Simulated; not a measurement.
# BaTiO3: what the settings do to the optical spectrum, part 2 of 2

Settings are changed, step by step, from a base run on BaTiO3.

DFT, PBE, plane-wave PAW, default files, scalar-relativistic, independent-particle optical response without local fields.

So far. Step 6 (Scissors of 1.6 eV): ε∞ goes from 6.83 to 5.54, the least direct gap goes from 1.91 to 3.51 eV, the onset goes from 1.93 to 3.51 eV and the main peak goes from 4.25 to 5.85 eV, at about the same cost.

## (7) Scissors of 2 eV

A scissors shift moves all empty bands up rigidly, as a cheap stand-in for the quasiparticle correction.

input.yaml

```yaml
crystal:
  lattice:
    - [4.006, 0.0, 0.0]
    - [0.0, 4.006, 0.0]
    - [0.0, 0.0, 4.006]
  atoms:
    - { symbol: Ba, position: [0.5, 0.5, 0.5] }
    - { symbol: Ti, position: [0.0, 0.0, 0.0] }
    - { symbol: O, position: [0.0, 0.0, 0.5] }
    - { symbol: O, position: [0.0, 0.5, 0.0] }
    - { symbol: O, position: [0.5, 0.0, 0.0] }
kpoints:
  mp_grid: { grid: [6, 6, 6] }
scf:
  occupations: { method: fixed }
hamiltonian:
  xc: pbe
  pseudopotentials: { kind: paw }
output:
  optics:
    e_range: [0, 14]
    de: 0.05
    sigma: 0.1
    scissors: 2.0
    nscf_kmesh: { grid: [6, 6, 6] }
    bands: { spectra_wanted_up_to: 14 }
```

Started as:

```bash
dft run input.yaml --threads 4 --pin off --max-ram 8192MiB --backend cpu --events-out ev --progress --plain --runs-dir out
```

Numbers of over 12 decimals in the logs are rounded to 6 here.

Log:

```text
[...]
Crystal: 5 atoms, lattice volume = 64.288 Å³
Basis set: ecut = 420 eV, 1237 PW (Γ)
Bands: 25, of which v1, the nominal top of the filled ones, is band 20 counted from 1 (19 counted from 0)
[...]
k-points: 20 of 216
[...]
SCF 1 converged in 9 iterations: F = -10159.562211 eV  dr2 = 1.75e-12
[...]
SCF converged after 9 iterations
Free energy (F): -10159.562211 eV
[...]
Fermi energy:    10.266221 eV
[...]
(head of the table of spectra)
# eps_inf(xx yy zz) = 5.319105 5.319105 5.319105
# eps_inf_bands = all
# eps_inf_summed_bands(xx yy zz) = 4.996175 4.996175 4.996175
# eps_inf_completed(xx yy zz) = 5.319105 5.319105 5.319105
# k_sum = mesh_cells
# eps2_relative_error = 0.0029
# eps_inf_relative_error = 0.0042
# f_sum_n_eff(xx yy zz) = 19.807068 19.807068 19.807068 of n_electrons = 40.000000
# f_sum_n_eff_momentum_only(xx yy zz) = 17.636661 17.636661 17.636661
# n_bands = 40
# n_bands_set_by = photon_energy
# valid_up_to_ev = 15.790953
# evaluated_top_ev = 76.800000
# all_electron_strengths = true
# band_completion = completed
# lanczos_steps = 13
# wanted_up_to_ev = 14.000000
# change_inside_cells = 0.0015 (estimated)
```

The job ended after 8.1 s (4 threads of Intel Xeon Platinum 8488C (Sapphire Rapids), shared host; peak memory 0.79 GiB).

Numbers from this step:

| Property | Result |
| --- | --- |
| electronic dielectric constant ε∞, mean over x, y and z (by symmetry where fewer were run) | 5.319 |
| absorption onset, first axis (α over 10⁴ cm⁻¹, or the direct gap if that lies higher) | 3.913 eV |
| main peak of Im epsilon, first axis | 6.251 eV |
| least direct gap on the mesh | 3.913 eV |
| bands summed | 40 |
| spectra valid up to | 15.79 eV |
| program's estimate of the k-sum error in Im epsilon | 0.29 % |
| electrons in the f-sum | 19.81 |

The Im ε has structure finer than the step of the table below, so its rows give means over 1 eV, whole bins alone (the curve runs from 0 to 13.8 eV). Peaks (eV: height): base run 4.2: 9.84, 7.0: 4.64, 8.8: 5.41; scissors of 2 eV 6.2: 9.85, 9.0: 4.65, 10.8: 5.41.

The runs together. Table of Im ε by photon energy; means over each step:

| photon energy (eV) | base run | scissors of 2 eV |
| --- | --- | --- |
| 1 | 0 | 0 |
| 2 | 0.782 | 0 |
| 3 | 4.37 | 0 |
| 4 | 8.25 | 0.782 |
| 5 | 3.81 | 4.37 |
| 6 | 2.92 | 8.25 |
| 7 | 4.24 | 3.81 |
| 8 | 4.03 | 2.92 |
| 9 | 4.79 | 4.25 |
| 10 | 4.46 | 4.03 |
| 11 | 3.30 | 4.79 |
| 12 | 2.43 | 4.46 |
| 13 | 1.13 | 3.30 |

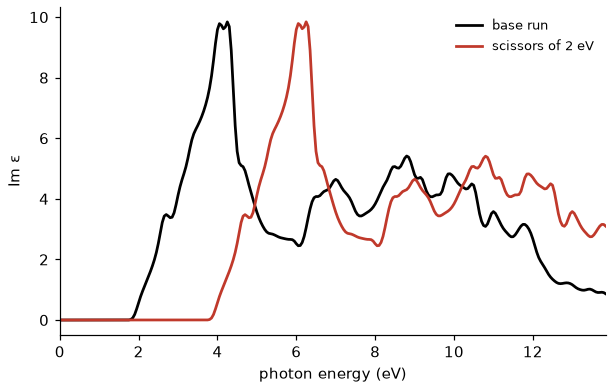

Im ε, plotted against photon energy.

ε∞ goes from 6.83 to 5.32, the least direct gap goes from 1.91 to 3.91 eV, the onset goes from 1.93 to 3.91 eV and the main peak goes from 4.25 to 6.25 eV, at about the same cost.

## (8) The ladder

Times are for 4 threads of Intel Xeon Platinum 8488C (Sapphire Rapids), shared host. The series side by side:

| no. | run | least direct gap on the mesh (eV) | absorption onset, first axis (α over 10⁴ cm⁻¹, or the direct gap if that lies higher) (eV) | electronic dielectric constant ε∞, mean over x, y and z (by symmetry where fewer were run) | main peak of Im epsilon, first axis (eV) | time | memory (GiB) |
| --- | --- | --- | --- | --- | --- | --- | --- |
| 1 | spectrum | 1.913 | 1.933 | 6.834 | 4.251 | 9.5 s | 0.83 |
| 2 | scissors of 0.4 eV | 2.313 | 2.318 | 6.429 | 4.651 | 9.3 s | 0.83 |
| 3 | scissors of 0.8 eV | 2.713 | 2.713 | 6.089 | 5.051 | 9.2 s | 0.80 |
| 4 | scissors of 1.2 eV | 3.113 | 3.113 | 5.797 | 5.451 | 8.8 s | 0.81 |
| 5 | scissors of 1.6 eV | 3.513 | 3.513 | 5.542 | 5.851 | 8.3 s | 0.80 |
| 6 | scissors of 2 eV | 3.913 | 3.913 | 5.319 | 6.251 | 8.1 s | 0.79 |

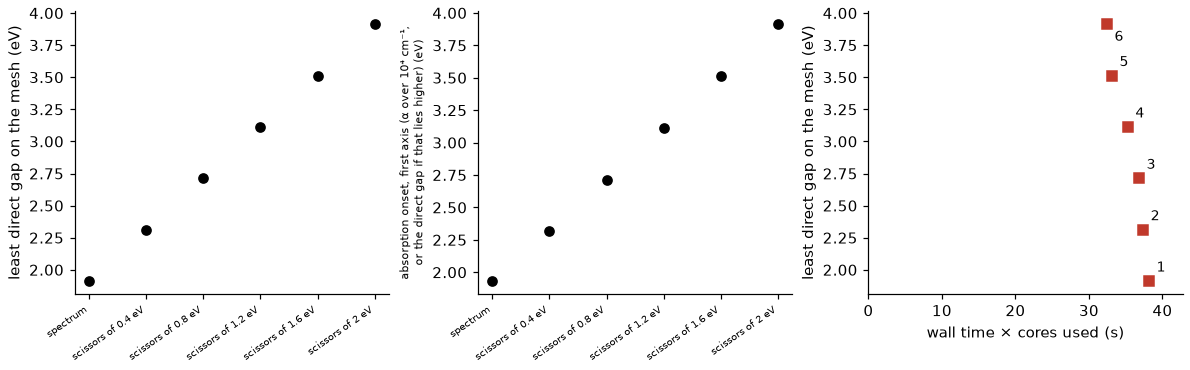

The series as plots; the last panel sets the first result against cost, with the runs numbered as in the table.

## (9) Outcome

- electronic dielectric constant ε∞, mean over x, y and z (by symmetry where fewer were run) (independent particles): 6.83
- absorption onset, first axis (α over 10⁴ cm⁻¹, or the direct gap if that lies higher): 1.93 eV
- main peak of Im epsilon, first axis: 4.25 eV
- photocurrent from vertical transitions in a film 500 nm thick on a perfect mirror (two passes), AM1.5G, no front reflection, all carriers collected: 15.8 mA/cm²

In words: ε∞ moves most in “scissors of 2 eV” (-22 %), “scissors of 1.6 eV” (-19 %) and “scissors of 1.2 eV” (-15 %). Absorption passes 10⁴ cm⁻¹ from the direct gap on, 1.91 eV, inside the visible range. Across the runs of step 8 the least direct gap on the mesh runs from 1.91 eV (spectrum) to 3.91 eV (scissors of 2 eV). Excitons and phonon-assisted transitions are missing, and so are local fields; PBE gaps are as a rule too small, which pulls the onset down and ε∞ up. In the base run ε includes the program's bounded estimate of what the bands above those summed add. Spin-orbit coupling is left out although heavy atoms are present.

[Logs are printed without paths, hosts, clocks, repeated set-up lines and the standing remarks that a program may print on its own settings, such as how far it seeks lower states.]

[Hosts, paths, dates, database ids (printed as entryN), source tags and the programs' standing remarks are cut or masked in the printed files.]
